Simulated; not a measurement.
The system is EuNi2Ge2, space group I4/mmm.

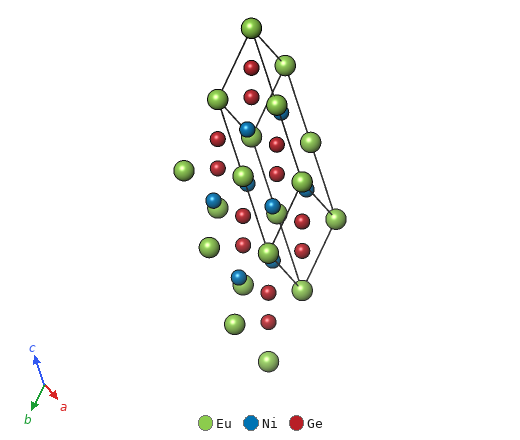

The structure (europium green, nickel blue, germanium red). 1×2×1 cells are drawn. Some periodic images of atoms are drawn too.

```yaml
crystal:
  lattice:
    - [-2.05315, 2.05315, 5.02463]
    - [2.05315, -2.05315, 5.02463]
    - [4.10630, 4.10630, -10.04926]
  atoms:
    - { symbol: Eu, position: [0.00000, 0.00000, 0.00000] }
    - { symbol: Eu, position: [0.00000, 0.00000, 0.50000] }
    - { symbol: Ni, position: [0.25000, 0.75000, 0.25000] }
    - { symbol: Ni, position: [0.25000, 0.75000, 0.75000] }
    - { symbol: Ni, position: [0.75000, 0.25000, 0.25000] }
    - { symbol: Ni, position: [0.75000, 0.25000, 0.75000] }
    - { symbol: Ge, position: [0.63527, 0.63527, 0.00000] }
    - { symbol: Ge, position: [0.63527, 0.63527, 0.50000] }
    - { symbol: Ge, position: [0.36473, 0.36473, 0.00000] }
    - { symbol: Ge, position: [0.36473, 0.36473, 0.50000] }
```

Method: PBE with U = 6 eV on Eu f; plane-wave spin-polarised DFT, collinear, PAW, self-consistent single point; PAW set soft_1. Settings: cutoff 420 eV, 10×10×5 k-mesh, Fermi-Dirac occupations, smearing width 0.05 eV, search for lower states off, initial order antiferro q=(0,0,1/2) +-+-+-, supercell matrix ([1, 0, 0], [0, 1, 0], [0, 0, 2]), start orbitals atoms, PAW set soft 1, starting moments 7 -7 1 -1 1 -1 0 0 0 0 μB. Functional: PBE with U = 6 eV on Eu f. The cell is a computed entry of a database, at its computed volume; whether it is the phase that this substance takes at low temperature was not checked, so the results belong to this structure alone. The program's own search for lower states was off in the run that this rests on. The 4f shell is half filled, so it carries no orbital moment to first order.

**Question.** Predict the site moment.

By Hund's rule a half-filled 4f shell holds seven parallel spins, so Eu carries about 7 μB. Opposed moments of equal size cancel, so the cell has no net moment. Symmetry leaves 3 kinds of site among the 10 atoms, and equivalent atoms carry values of equal size. Of the site moment by atom, the largest in size is 6.88 μB, on Eu1.

Site moment by atom:

```tsv
atom	site moment (μB)
Eu1	6.88
Eu2	-6.88
Ni3	0.00
Ni4	0.00
Ni5	0.00
Ni6	0.00
Ge7	0.00
Ge8	0.00
Ge9	0.00
Ge10	0.00
```

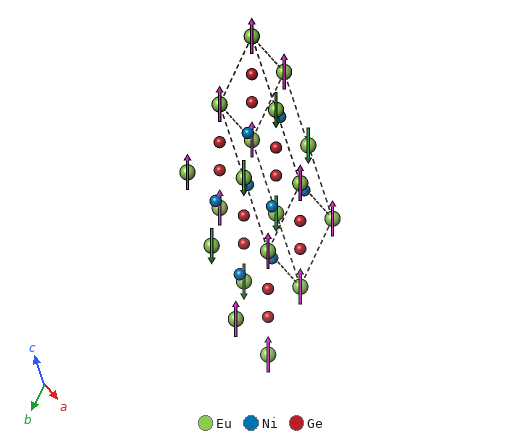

Site moment as arrows, the longest 6.88 μB. Up and down stand for the sign. Arrows give size and sign along the axis of quantisation, drawn up and down the page. The two directions have two colours. 1×2×1 cells are drawn.

Measured cost: 83 s on 4 threads of Arm Neoverse V2, shared host (SCF, PBE+U, spin-polarised, EuNi2Ge2, 10 atoms, k-mesh 10×10×5, cutoff 420 eV).

[Logs and program files are shortened in this print: banners, set-up blocks, solver, clock and traceback lines can be left out without a mark of their own.]

[Logs are printed without paths, hosts, clocks, repeated set-up lines and the standing remarks that a program may print on its own settings, such as how far it seeks lower states.]

[Hosts, paths, dates, database ids (printed as entryN), source tags and the programs' standing remarks are cut or masked in the printed files.]

[Where a cell is said to come from a database of computed structures, the database is the Materials Project.]
